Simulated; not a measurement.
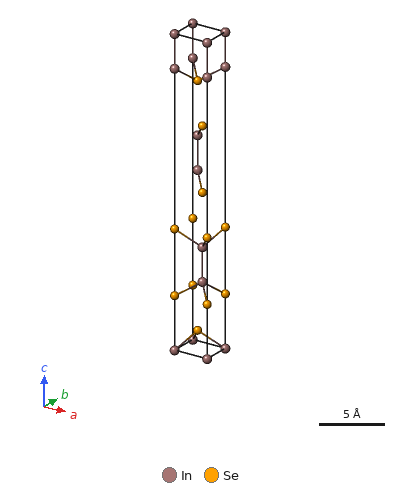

**Figure 1.** The structure as given in the input (ball-and-stick view of the cell of the calculation, set on other vectors, seen slightly off an axis). An atom can appear more than once, as a periodic image. Near neighbours in the periodic cell (some may lie outside the picture): In has 1 In at 2.78 Å and 3 Se at 2.64 Å; Se has 3 In at 2.64 Å.

## Single-point calculation of InSe

- system: InSe (12 atoms in the cell)
- method: DFT PBEsol, scalar-relativistic, plane waves, PAW, PAW set soft_1, no spin polarisation

The structure derives from an entry of the Crystallography Open Database.

The program's output
```
Warning: [file] the record states the generating functional pbe (its physics header spells it `PBE`), which answers neither for hamiltonian.xc's functional nor for the pbesol family's — results may be inconsistent (PPs are generated against a specific XC)
Warning: [file] the record states the generating functional pbe (its physics header spells it `PBE`), which answers neither for hamiltonian.xc's functional nor for the pbesol family's — results may be inconsistent (PPs are generated against a specific XC)
Engine: dft, aarch64-unknown-linux-gnu
Pseudopotentials: kind: paw
Pseudopotential: In, paw, valence charge 13, recommended cutoff 420 eV (normal), [file]
Pseudopotential: Se, paw, valence charge 16, recommended cutoff 420 eV (normal), [file]
Functional definition: PBEsol
  exchange = pbesol_x
  correlation = pbesol_c
Crystal: 12 atoms, lattice volume = 351.921 Å³
Basis set: ecut = 420 eV, 6901 PW (Γ), exchange–correlation on 54×54×360 points (8 copies of the dense FFT grid, shifted against one another)
Bands: 105, of which v1, the nominal top of the filled ones, is band 87 counted from 1 (86 counted from 0)
Symmetry: 18 space group operations
Space group: R3m (ITA 160), of the structure as read, at distance tolerance 7.1e-5 Å
k-points: 28 of 200 (time reversal used)
Non-local potential: In, projectors of the file, l = 0: 2, l = 1: 2, l = 2: 2, l = 3: 1
Non-local potential: Se, projectors of the file, l = 0: 2, l = 1: 2, l = 2: 3, l = 3: 1
PAW form: soft (Blöchl's): semilocal exchange-correlation on the pseudo side does not see the compensation charge
PAW frozen core: In, regenerated for the run's functional, and the local potential with it (the file was generated under x = pbe(κ = 0.804, μ = 0.2195149727645171), c = pbe(β = 0.06672455060314922))
PAW frozen core: Se, regenerated for the run's functional, and the local potential with it (the file was generated under x = pbe(κ = 0.804, μ = 0.2195149727645171), c = pbe(β = 0.06672455060314922))
PAW one-centre angular grid: In, 590 points (default); XC on 64 Gauss nodes
PAW one-centre angular grid: Se, 590 points (default); XC on 64 Gauss nodes
Initial density: superposition of atomic densities (chi_scale 0.1, normalization cell, long waves kept (reshape's long-wave potential 0.70 eV rms))
Initial wavefunctions: pseudopotential atomic-orbital guess
Functional: x = pbesol(κ = 0.804, μ = 0.12345679012345678), c = pbesol(β = 0.046)
SCF iter   1: F=—  HF=-65712.172575 eV  |F-HF|=—  |Δ(HF+E_count)|=         —  Δρ=4.98e-2  dr2=4.66e1  ethr=3.10e-3  ⟨swp⟩=6.0  Hψ=11601  notcnv=0  defer=6
preconditioner: auto → Resta (q_TF=auto, 2.426 Å⁻¹)  ε∞=3.1  [insulator: Δε(μ)=0.188 eV  Ē_g=14.514 eV  σ=0.030 eV  W_gap=1.00  n_scr=96 (ndim 8)  ℏωp=21.1 eV  f_vac=0.031  D(μ)=0.00/eV (n_scr^D=0)  ε∞_Penn≈3.1]
SCF iter   2: F=—  HF=-65704.465715 eV  |F-HF|=—  |Δ(HF+E_count)|=    7.71e0  Δρ=1.94e-2  dr2=1.55e0  ethr=3.10e-3  ⟨swp⟩=4.9  Hψ=5886  notcnv=0  defer=318
SCF iter   3: F=—  HF=-65704.014988 eV  |F-HF|=—  |Δ(HF+E_count)|=   4.51e-1  Δρ=1.11e-2  dr2=3.41e-1  ethr=8.88e-4  ⟨swp⟩=2.6  Hψ=5759  notcnv=0  defer=318
SCF iter   4: F=—  HF=-65703.910027 eV  |F-HF|=—  |Δ(HF+E_count)|=   1.05e-1  Δρ=1.49e-3  dr2=1.81e-2  ethr=1.96e-4  ⟨swp⟩=2.2  Hψ=5010  notcnv=0  defer=318
SCF iter   5: F=—  HF=-65703.901449 eV  |F-HF|=—  |Δ(HF+E_count)|=   8.58e-3  Δρ=8.12e-4  dr2=3.16e-3  ethr=1.04e-5  ⟨swp⟩=2.0  Hψ=5212  notcnv=0  defer=318
SCF iter   6: F=—  HF=-65703.903177 eV  |F-HF|=—  |Δ(HF+E_count)|=   1.73e-3  Δρ=2.03e-4  dr2=5.46e-4  ethr=1.82e-6  ⟨swp⟩=2.0  Hψ=3258  notcnv=0  defer=318
SCF iter   7: F=—  HF=-65703.903242 eV  |F-HF|=—  |Δ(HF+E_count)|=   6.41e-5  Δρ=6.16e-5  dr2=4.84e-5  ethr=3.14e-7  ⟨swp⟩=2.2  Hψ=3495  notcnv=0  defer=318
SCF iter   8: F=—  HF=-65703.903284 eV  |F-HF|=—  |Δ(HF+E_count)|=   4.23e-5  Δρ=2.07e-5  dr2=2.55e-6  ethr=2.78e-8  ⟨swp⟩=2.0  Hψ=5190  notcnv=0  defer=318
SCF iter   9: F=—  HF=-65703.903285 eV  |F-HF|=—  |Δ(HF+E_count)|=   1.02e-6  Δρ=9.17e-6  dr2=7.68e-7  ethr=1.47e-9  ⟨swp⟩=2.0  Hψ=5094  notcnv=0  defer=318
SCF iter  10: F=-65703.903285 eV  HF=-65703.903285 eV  |F-HF|=1.81e-8  |Δ(HF+E_count)|=   2.42e-7  Δρ=2.94e-6  dr2=4.05e-8  ethr=5.75e-11  ⟨swp⟩=14.1  Hψ=23512  notcnv=0
SCF 1 converged in 10 iterations: F = -65703.903285 eV  dr2 = 4.05e-8
  greatest PAW one-centre occupation: 1.000 electrons in one spin orbital (limit 2), on the Se atom at site 11 (counted from 0), in its partial waves of l = 2
```

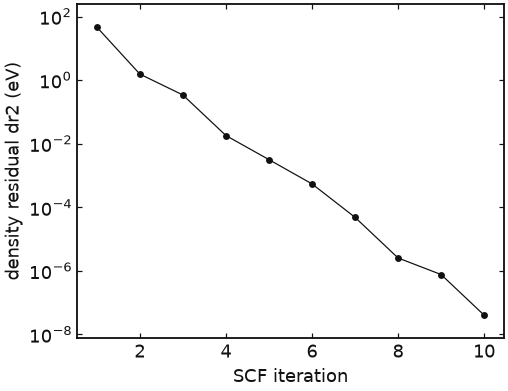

**Figure 2.** Convergence of the self-consistent field: density residual dr2 against the SCF iteration. The residual falls at every step.

```
SCF converged after 10 iterations
Free energy (F): -65703.903285 eV
Harris-Foulkes:  -65703.903285 eV  (|F-HF|=1.81e-8)
Internal energy: -65703.903285 eV  (E = F + TS)
E sigma→0 (E₀):  -65703.903285 eV
Fermi energy:    7.131498 eV
--- Per-component energies (eV) ---
  E_band       = -2793.611262
  E_kinetic    = 1975.535675
  E_local      = -24758.691707  (includes V_loc(G=0)·N_el)
  E_nonlocal   = -144.704178
  E_hartree    = 12006.105440
  E_xc         = -1355.285066
  E_vxc        = -1076.720274  (∫ρ·V_xc dr)
  E_paw        = -37346.922906  (= ΣΔE_a)
  E_vpaw       = -2801.248809  (= ΣTr[D̂ρ^β])
  E_aug_tail   = -0.001433  (compensation charges beyond the density's cutoff)
  E_ewald      = -16087.405242
  E_core_change = 7.466132  (= ΣΔE_core)
  E_smearing   = -0.000000  (= −TS)
  E_closure    = -0.000000  (closes the sum)
  Σ components = -65703.903285   (vs F -65703.903285, Δ=0.00e0)
--- Forces (eV/Å), atoms counted from 1 ---
  atom   1  In     0.00000000    -0.00000000     0.00093908
  atom   2  In     0.00000000    -0.00000000     0.00093908
  atom   3  In    -0.00000000    -0.00000000     0.00093908
  atom   4  In     0.00000000    -0.00000000    -0.00090438
  atom   5  In     0.00000000    -0.00000000    -0.00090438
  atom   6  In    -0.00000000    -0.00000000    -0.00090438
  atom   7  Se     0.00000000     0.00000000    -0.00006996
  atom   8  Se    -0.00000000     0.00000000    -0.00006996
  atom   9  Se    -0.00000000     0.00000000    -0.00006996
  atom  10  Se    -0.00000000     0.00000000     0.00001044
  atom  11  Se     0.00000000     0.00000000     0.00001044
  atom  12  Se    -0.00000000     0.00000000     0.00001044
  max |Σ_I F_I| component: 7.45e-5 eV/Å
--- Stress (GPa, compression-positive) ---
       -0.001322       0.000000      -0.000000
        0.000000      -0.001322       0.000000
       -0.000000      -0.000000       0.000333
  P = ⅓ Tr σ = -0.0008 GPa (-0.008 kbar)
--- Band table (eV; the first three rows and the last of 28) ---
  k-point 0: bands = ["-40.5528", "-40.5528", "-40.5528", "-40.5528", "-40.5528", "-40.5528", "-40.5519", "-40.5519", "-40.5519", "-40.5519", "-40.5519", "-40.5519", "-40.5249", "-40.5249", "-40.5249", "-40.5249", "-40.5249", "-40.5249", "-40.5247", "-40.5247", "-40.5247", "-40.5247", "-40.5247", "-40.5247", "-40.5147", "-40.5147", "-40.5147", "-40.5142", "-40.5142", "-40.5142", "-7.7969", "-7.7968", "-7.7968", "-7.5978", "-7.5978", "-7.5978", "-7.5978", "-7.5976", "-7.5976", "-7.5078", "-7.5078", "-7.5077", "-7.5077", "-7.5077", "-7.5077", "-7.4984", "-7.4984", "-7.4984", "-7.4984", "-7.4984", "-7.4984", "-7.3148", "-7.3148", "-7.3148", "-7.3148", "-7.3148", "-7.3148", "-7.3122", "-7.3122", "-7.3047", "-6.5768", "-6.4845", "-6.4845", "-6.2681", "-6.2681", "-6.1706", "0.5822", "0.8147", "0.8147", "2.8481", "2.8481", "3.5236", "5.4174", "5.6171", "5.6171", "5.6171", "5.6171", "5.6781", "5.6781", "5.7615", "5.7615", "5.8277", "5.8277", "5.8277", "5.8277", "6.3813", "6.3813", "7.8331", "7.8331", "8.5920", "8.9656", "9.0295", "9.0295", "11.2046", "11.2046", "11.2046", "11.2046", "11.2660", "11.2660", "12.1880", "12.4241", "12.4241", "12.5178", "12.5178", "12.5178"]
  k-point 1: bands = ["-40.5528", "-40.5528", "-40.5528", "-40.5528", "-40.5528", "-40.5528", "-40.5519", "-40.5519", "-40.5519", "-40.5519", "-40.5519", "-40.5519", "-40.5249", "-40.5249", "-40.5249", "-40.5249", "-40.5249", "-40.5249", "-40.5247", "-40.5247", "-40.5247", "-40.5247", "-40.5247", "-40.5247", "-40.5147", "-40.5147", "-40.5147", "-40.5142", "-40.5142", "-40.5142", "-7.7969", "-7.7969", "-7.7968", "-7.5978", "-7.5978", "-7.5977", "-7.5977", "-7.5977", "-7.5977", "-7.5078", "-7.5078", "-7.5078", "-7.5078", "-7.5077", "-7.5077", "-7.4984", "-7.4984", "-7.4984", "-7.4984", "-7.4984", "-7.4984", "-7.3148", "-7.3148", "-7.3148", "-7.3148", "-7.3147", "-7.3147", "-7.3146", "-7.3073", "-7.3073", "-6.5515", "-6.5515", "-6.4221", "-6.3322", "-6.1976", "-6.1976", "0.6519", "0.6519", "0.9139", "2.6449", "3.2729", "3.2729", "5.6040", "5.6040", "5.6510", "5.6510", "5.6510", "5.6510", "5.7328", "5.7328", "5.7903", "5.7903", "5.7903", "5.7903", "5.8425", "5.8425", "6.9476", "7.3154", "8.3565", "8.3565", "9.0054", "9.0054", "9.0326", "11.1858", "11.1858", "11.2446", "11.2446", "11.2446", "11.2446", "12.3069", "12.3069", "12.4563", "12.4563", "12.4563", "12.4563"]
  k-point 2: bands = ["-40.5528", "-40.5528", "-40.5528", "-40.5528", "-40.5528", "-40.5528", "-40.5519", "-40.5519", "-40.5519", "-40.5519", "-40.5519", "-40.5519", "-40.5249", "-40.5249", "-40.5249", "-40.5249", "-40.5249", "-40.5249", "-40.5247", "-40.5247", "-40.5247", "-40.5247", "-40.5247", "-40.5247", "-40.5146", "-40.5146", "-40.5146", "-40.5142", "-40.5142", "-40.5142", "-7.7973", "-7.7969", "-7.7969", "-7.6395", "-7.6356", "-7.6354", "-7.5963", "-7.5962", "-7.5961", "-7.5586", "-7.5585", "-7.5532", "-7.5014", "-7.5014", "-7.5014", "-7.5005", "-7.5004", "-7.5004", "-7.4931", "-7.4931", "-7.4930", "-7.3486", "-7.3485", "-7.3450", "-7.3157", "-7.3157", "-7.3156", "-7.2593", "-7.2593", "-7.2585", "-6.4617", "-6.3752", "-6.3750", "-6.1675", "-6.1673", "-6.0743", "0.6534", "0.8608", "0.8629", "2.8506", "2.8588", "3.3576", "4.8962", "5.0210", "5.0296", "5.1600", "5.1810", "5.4153", "5.4667", "5.4991", "5.5391", "5.6610", "5.7054", "5.7412", "5.7829", "6.5748", "6.5889", "8.2507", "8.2951", "8.8610", "9.4901", "9.5098", "9.5142", "10.7076", "10.7266", "10.7620", "11.2871", "11.3263", "11.3739", "11.9493", "11.9676", "12.1328", "12.3781", "12.6438", "12.6931"]
  k-point 27: bands = ["-40.5527", "-40.5527", "-40.5527", "-40.5526", "-40.5526", "-40.5526", "-40.5518", "-40.5518", "-40.5518", "-40.5517", "-40.5517", "-40.5517", "-40.5249", "-40.5249", "-40.5249", "-40.5249", "-40.5249", "-40.5249", "-40.5247", "-40.5247", "-40.5247", "-40.5247", "-40.5247", "-40.5247", "-40.5145", "-40.5145", "-40.5145", "-40.5140", "-40.5140", "-40.5140", "-7.9286", "-7.9286", "-7.9264", "-7.8321", "-7.8297", "-7.8297", "-7.7316", "-7.7316", "-7.7314", "-7.6182", "-7.6181", "-7.6181", "-7.5014", "-7.5014", "-7.5014", "-7.4551", "-7.4551", "-7.4551", "-7.4458", "-7.4458", "-7.4458", "-7.3586", "-7.3581", "-7.3581", "-7.3425", "-7.3425", "-7.3421", "-7.1439", "-7.1438", "-7.1438", "-5.1372", "-5.1372", "-5.1034", "-5.0717", "-5.0377", "-5.0377", "0.6836", "0.6980", "0.6980", "1.4621", "1.4621", "1.4679", "3.0189", "3.0666", "3.0666", "3.3532", "3.3532", "3.4144", "4.1188", "4.1188", "4.4998", "4.6269", "4.8900", "4.8900", "5.1152", "5.3105", "5.3105", "8.5977", "8.7710", "8.7710", "9.3035", "9.3035", "9.4310", "10.1184", "10.1184", "10.3812", "11.3018", "11.3018", "11.3809", "12.4618", "12.4751", "12.4751", "13.0710", "13.4432", "13.4432"]
```

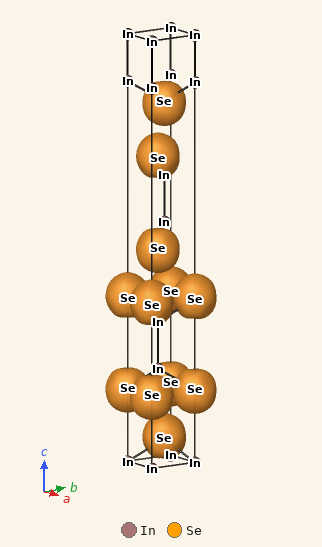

**Figure 3.** Isosurface of the ELF at 0.65 (orange), seen slightly off an axis. Core shells and regions of very low density are left out. Sticks mark near contacts. The outline is the cell set on symmetry axes. Profiles from the grid: In–Se (2.64 Å): the ELF is about 0.50 at the midpoint. In–In (2.78 Å): the ELF is about 0.55 at the midpoint. Core electrons are frozen (PAW), so the fields are smoothed inside the atomic spheres.

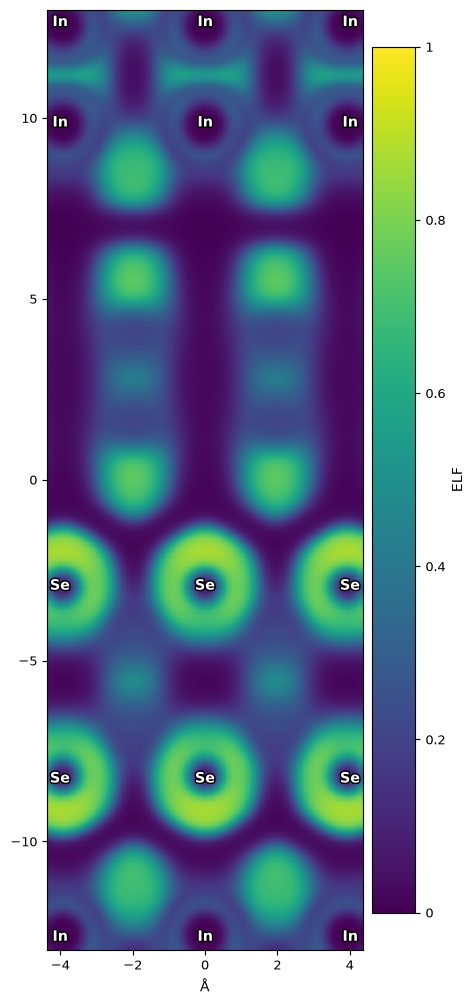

**Figure 4.** Electron localisation function on the (100) plane of the conventional cell. Atoms in the plane: In and Se. In–In (2.78 Å): the ELF is about 0.55 at the midpoint.

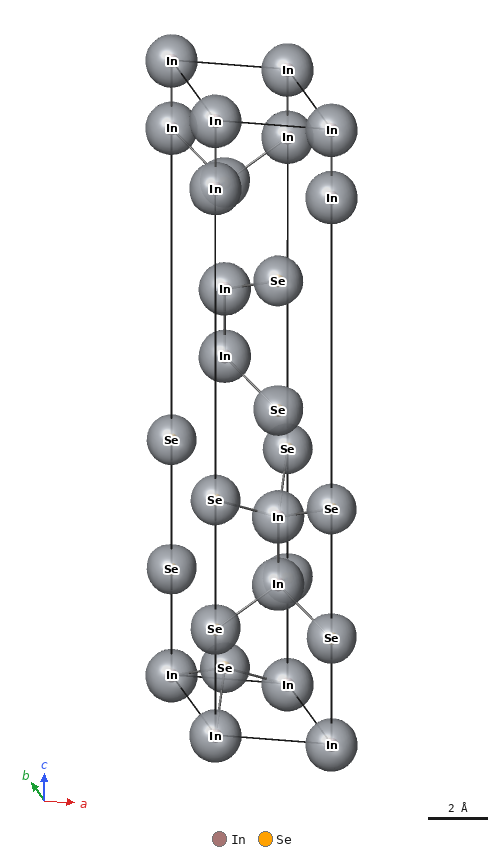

**Figure 5.** Isosurface of the valence pseudo-density at 0.8 e/Å³ (grey), seen at an oblique angle. Sticks mark near contacts. The outline is the cell set on symmetry axes. At this value the density breaks into separate islands; it holds about 70 % of the electrons treated as valence (semicore included). It is pinched off along the In–Se (2.64 Å) and In–In (2.78 Å) contacts. On the grid the lowest density along these lines, outside the cores, is 0.39 e/Å³ (In–Se, 2.64 Å) and 0.34 e/Å³ (In–In, 2.78 Å).

This output came from the following input.

Input file
```yaml
crystal:
  lattice:
    - [-2.004425212, -3.4717663071, 0.0]
    - [2.004425212, -3.4717663071, 0.0]
    - [0.0, 0.0, 25.2856832452]
  atoms:
    - { symbol: In, position: [0.0, 0.0, 0.0011855705] }
    - { symbol: In, position: [0.3333333333, 0.3333333333, 0.3345189038] }
    - { symbol: In, position: [0.6666666667, 0.6666666667, 0.6678522372] }
    - { symbol: In, position: [1.0, 1.0, 0.1110052136] }
    - { symbol: In, position: [0.3333333333, 0.3333333333, 0.4443385469] }
    - { symbol: In, position: [0.6666666667, 0.6666666667, 0.7776718803] }
    - { symbol: Se, position: [1.0, 1.0, 0.6173361199] }
    - { symbol: Se, position: [0.3333333333, 0.3333333333, 0.9506694533] }
    - { symbol: Se, position: [0.6666666667, 0.6666666667, 0.2840027866] }
    - { symbol: Se, position: [1.0, 1.0, 0.8281730959] }
    - { symbol: Se, position: [0.3333333333, 0.3333333333, 0.1615064293] }
    - { symbol: Se, position: [0.6666666667, 0.6666666667, 0.4948397626] }
basis:
  ecutwfc: 420
kpoints:
  mp_grid: { grid: [10, 10, 2] }
hamiltonian:
  xc: pbesol
  pseudopotentials: { kind: paw, paw: { folder: soft_1 } }
scf:
  occupations: { method: gaussian, width: 0.03 }
output:
  forces: true
  stress: true
  eigenvalues: true
  write_density: true
  write_potential: true
  elf: true
  volumetric_format: npy
```

Run as:
```bash
dft run input.yaml --threads 2 --pin off --max-ram 4096MiB --backend cpu --events-out ev --progress --plain --runs-dir out
```

Summary

- outcome: converged
- space group (tolerance 0.01 Å): R3m (160)
- electrons treated: 174
- free energy: −65703.9033 eV
- Fermi energy: 7.131 eV
- gap on the k-point mesh: 0.37 eV
- pressure: 0.00 GPa
- largest force (length of the vector): 0.001 eV/Å
- hardware: 2 threads of Arm Neoverse N1, 98 GiB of memory available, shared host
- wall time: 2.6 min (CPU time 5.1 min)
- peak memory: 1.1 GiB

The program warns: the PAW datasets were made with another functional.
